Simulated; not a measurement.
## Run report: AgO, single-point calculation

The run: single-point calculation of AgO (F-43m, 2 atoms in the cell). Method and program: DFT PBE, scalar-relativistic, plane waves, PAW, no spin polarisation.

The structure derives from an entry of the Crystallography Open Database. It belongs to a series of runs on one base structure; here: as before, with the keys of group mixing set back to the reference's. Figures and captions count atoms from 1; the log counts them from 0 in places.

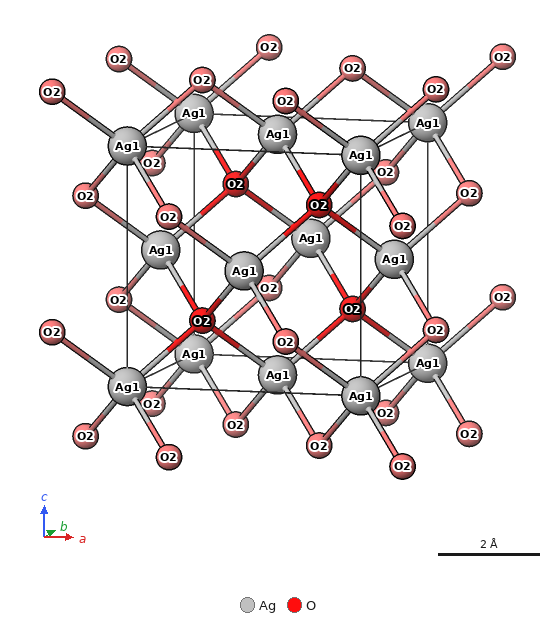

Figure 1. The structure as given in the input (ball-and-stick view of the cell 4 times as large as that of the calculation, set on its symmetry axes, seen slightly off an axis; neighbours outside the cell are drawn fainter; atoms are numbered from 1 in the order of the input). Near neighbours in the crystal (not all of them lie inside the picture): Ag has 4 O at 2.09 Å; O has 4 Ag at 2.09 Å.

Input
```yaml
crystal:
  lattice:
    - [0.0, 2.408, 2.408]
    - [2.408, 0.0, 2.408]
    - [2.408, 2.408, 0.0]
  atoms:
    - { symbol: Ag, position: [0.0, 0.0, 0.0] }
    - { symbol: O, position: [0.75, 0.75, 0.75] }
basis:
  ecutwfc: "25 Ry"
kpoints:
  mp_grid: { grid: [6, 6, 6] }
hamiltonian:
  xc: pbe
scf:
  occupations: { method: tetrahedron }
  max_iter: 30
  convergence: { dr2_threshold: "1e-5 eV" }
output:
  forces: true
  stress: true
  eigenvalues: true
```

Machine: 1 thread of an x86-64 CPU, shared host.

Command:
```bash
dft run input.yaml --threads 1 --pin off --max-ram 1331MiB --backend cpu --events-out ev --progress --plain --runs-dir out
```

Log
```
Warning: output.forces, output.stress, relax.cell or npt_langevin: where a Kohn–Sham band that disperses or a degenerate level is filled in part under the method tetrahedron, the forces or the stress that this run publishes need not agree with its energy (scf.occupations.method in the input reference, under Limitations); prefer a smearing scheme for the forces or the stress
Warning: basis.ecutwfc = 340.14232807485 eV is below the records' recommended 420 eV, and the density's cutoff is lower with it unless basis.ecutrho_ratio is high enough to keep the records' density cutoff: compare with a run at a higher cutoff
Warning: scf.convergence.dr2_threshold = 1e-5 eV is looser than this run's default, which is 1e-7 eV or tighter. The error in the forces grows as the threshold's square root, so leave the key out unless less accurate forces are enough
Warning: output.stress: scf.convergence.dr2_threshold = 1e-5 eV is looser than the 2e-10 eV advised for a printed stress (1e-10 eV for each atom of the cell: 2). What an SCF threshold leaves in a stress goes as its square root, and in the free energy as the threshold itself, and one threshold admits the most on a small cell: of the crystals measured, under no hybrid functional and no lock of the moments, on runs that ended without the residual-converged pass, on stresses that held no estimate of that error, the worst erred by over 100 MPa in a component at 1e-7 eV an atom and by under 5 at 1e-10. Set scf.convergence.dr2_threshold to 2e-10 eV or tighter. The threshold is an SCF's pass mark: one that does not reach it within its budget of iterations ends unconverged, or closes short of it on a stop that the run arms, and scf.convergence.dr2_threshold's page says what that costs each kind of run
Engine: dft, x86_64-unknown-linux-gnu
Pseudopotentials: kind: paw
Pseudopotential: Ag, paw, valence charge 19, recommended cutoff 420 eV (normal), Ag.paw
Pseudopotential: O, paw, valence charge 6, recommended cutoff 420 eV (normal), O.paw
Functional definition: PBE
  parameter kappa = 0.804
  parameter beta = 0.06672455060314922
  exchange = pbe_x(kappa = kappa, mu = beta*pi^2/3)
  correlation = pbe_c(beta = beta)
Crystal: 2 atoms, lattice volume = 27.925 Å³
Basis set: ecut = 340.14232807485 eV, 411 PW (Γ), exchange–correlation on 48×48×48 points (8 copies of the dense FFT grid, shifted against one another)
Bands: 17, of which v1, the nominal top of the filled ones, is band 13 counted from 1 (12 counted from 0)
Symmetry: 24 space group operations
Space group: F-43m (ITA 216), of the structure as read, at distance tolerance 3.0e-5 Å
k-points: 16 of 216 (time reversal used)
Non-local potential: Ag, projectors of the file, l = 0: 3, l = 1: 2, l = 2: 2, l = 3: 1
Non-local potential: O, projectors of the file, l = 0: 2, l = 1: 2, l = 2: 1
PAW form: soft (Blöchl's): semilocal exchange-correlation on the pseudo side does not see the compensation charge
PAW one-centre angular grid: Ag, 590 points (default); XC on 64 Gauss nodes
PAW one-centre angular grid: O, 110 points (default); XC on 64 Gauss nodes
Initial density: superposition of atomic densities (neutral atoms: chi_scale 0, normalization atom), corrected by the library's trained network
Initial wavefunctions: pseudopotential atomic-orbital guess
Functional: x = pbe(κ = 0.804, μ = 0.2195149727645171), c = pbe(β = 0.06672455060314922)
SCF iter   1: F=—  HF=-8154.731212 eV  |F-HF|=—  |Δ(HF+E_count)|=         —  Δρ=5.81e-3  dr2=2.09e-3  ethr=1.77e-3  ⟨swp⟩=5.0  Hψ=1216  notcnv=0
preconditioner: auto → Kerker (q_TF=auto, 2.678 Å⁻¹)  [metal: no gap  n_scr=14 (ndim 8)  ℏωp=29.0 eV  f_vac=0.058]
SCF iter   2: F=—  HF=-8154.733140 eV  |F-HF|=—  |Δ(HF+E_count)|=   1.93e-3  Δρ=2.71e-3  dr2=4.45e-4  ethr=8.38e-6  ⟨swp⟩=2.0  Hψ=607  notcnv=0  defer=1
SCF iter   3: F=—  HF=-8154.733722 eV  |F-HF|=—  |Δ(HF+E_count)|=   5.82e-4  Δρ=1.07e-3  dr2=6.66e-5  ethr=1.78e-6  ⟨swp⟩=2.2  Hψ=463  notcnv=0  defer=1
SCF iter   4: F=—  HF=-8154.733858 eV  |F-HF|=—  |Δ(HF+E_count)|=   1.36e-4  Δρ=2.03e-4  dr2=7.11e-6  ethr=4.00e-8  ⟨swp⟩=2.1  Hψ=1050  notcnv=0
SCF iter   5: F=-8154.733864 eV  HF=-8154.733862 eV  |F-HF|=1.92e-6  |Δ(HF+E_count)|=   3.53e-6  Δρ=7.40e-5  dr2=1.98e-6  ethr=2.84e-8  ⟨swp⟩=2.0  Hψ=953  notcnv=0
SCF 1 converged in 5 iterations: F = -8154.733864 eV  dr2 = 1.98e-6
  greatest PAW one-centre occupation: 1.000 electrons in one spin orbital (limit 2), on the Ag atom at site 0 (counted from 0), in its partial waves of l = 0
SCF converged after 5 iterations
Stability not checked: this state was not tested for a lower state beside it, because cold or Methfessel-Paxton smearing, or corrected tetrahedra, fill the levels in a way that the test cannot read (fill_not_monotonic; see scf.lower_state_search)
Free energy (F): -8154.733864 eV
Harris-Foulkes:  -8154.733862 eV  (|F-HF|=1.92e-6)
Internal energy: -8154.730368 eV  (E = F + TS)
E sigma→0 (E₀):  -8154.733864 eV
Entropy (-TS):   -0.003496 eV (-1.748 meV/atom)
Fermi energy:    11.223159 eV
--- Per-component energies (eV) ---
  E_band       = -316.073524
  E_kinetic    = 701.943407
  E_local      = -2974.843582  (includes V_loc(G=0)·N_el)
  E_nonlocal   = 128.800938
  E_hartree    = 1300.431906
  E_xc         = -257.664838
  E_vxc        = -327.754307  (∫ρ·V_xc dr)
  E_paw        = -4058.911578  (= ΣΔE_a)
  E_vpaw       = -445.103055  (= ΣTr[D̂ρ^β])
  E_aug_tail   = 0.005236  (compensation charges beyond the density's cutoff)
  E_ewald      = -2994.491857
  E_smearing   = -0.003496  (= −TS)
  E_closure    = -0.000000  (closes the sum)
  Σ components = -8154.733864   (vs F -8154.733864, Δ=0.00e0)
--- Forces (eV/Å), atoms counted from 1 ---
  atom   1  Ag     0.00000000     0.00000000     0.00000000
  atom   2  O     -0.00000000     0.00000000     0.00000000
  max |Σ_I F_I| component: 6.48e-17 eV/Å
--- Stress (GPa, compression-positive) ---
       18.138449       0.000000       0.000000
       -0.000000      18.138449      -0.000000
        0.000000      -0.000000      18.138449
  P = ⅓ Tr σ = 18.1384 GPa (181.384 kbar)
--- Band table (eV; the first three rows and the last of 16) ---
  k-point 0: bands = ["-79.8365", "-43.3192", "-43.3192", "-43.3192", "-7.2126", "5.2245", "5.2245", "5.2245", "8.0126", "8.0126", "11.5551", "12.1766", "12.1766", "12.1766", "25.4869", "25.4869", "25.4869"]
  k-point 1: bands = ["-79.8360", "-43.3254", "-43.3202", "-43.3202", "-7.1195", "5.1905", "5.3534", "5.3534", "7.9877", "7.9877", "11.0538", "12.0096", "12.0096", "12.9565", "23.0957", "25.6787", "25.6787"]
  k-point 2: bands = ["-79.8354", "-43.3379", "-43.3222", "-43.3222", "-6.9387", "5.4694", "5.5643", "5.5643", "8.0705", "8.0705", "9.5185", "11.5418", "11.5418", "15.0485", "20.0983", "25.5914", "25.5914"]
  k-point 15: bands = ["-79.8346", "-43.3404", "-43.3321", "-43.3287", "-6.7426", "5.2998", "6.4918", "6.5589", "8.0904", "8.2708", "8.8252", "9.2785", "10.5007", "18.5091", "20.5115", "21.7907", "23.0233"]
```

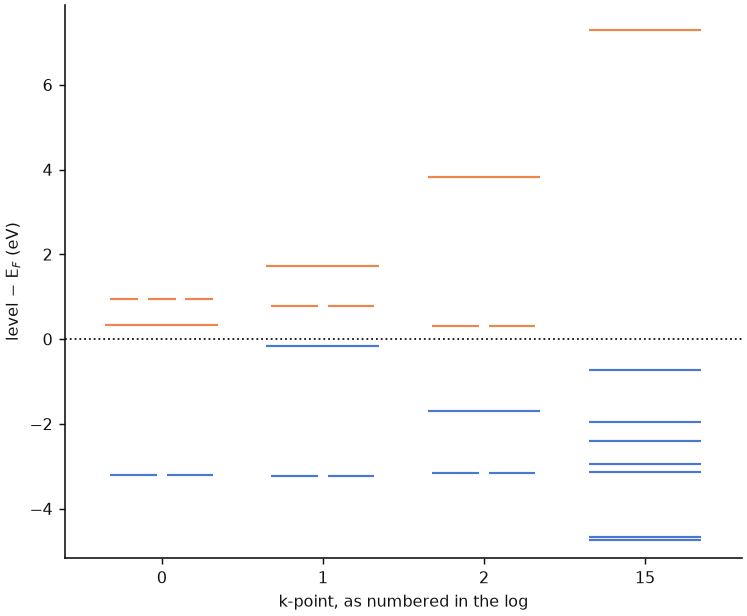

Figure 2. Kohn–Sham levels near the Fermi level (dotted) at the few k-points that the log prints; levels within 0.02 eV of each other stand side by side. The system is metallic on the full mesh.

Key numbers

```json
{"quantity": "outcome", "value": "converged"}
{"quantity": "space group (tolerance 0.01 Å)", "value": "F-43m (216)"}
{"quantity": "electrons treated", "value": "25"}
{"quantity": "free energy", "value": "−8154.7339 eV"}
{"quantity": "Fermi energy", "value": "11.223 eV"}
{"quantity": "gap on the k-point mesh", "value": "none (metallic)"}
{"quantity": "pressure", "value": "18.14 GPa"}
{"quantity": "largest force (length of the vector)", "value": "under 0.001 eV/Å"}
{"quantity": "wall time", "value": "1.8 s"}
{"quantity": "peak memory", "value": "0.28 GiB"}
```

Remarks

Warnings of the run: the cutoff is below the recommended one; the SCF threshold is loose for the printed forces; the SCF threshold is looser than advised for the printed stress; forces and stress from tetrahedron occupations may miss the slope of the energy. The cell holds an odd number of electrons but the run has no spin polarisation, so it comes out as a metal.
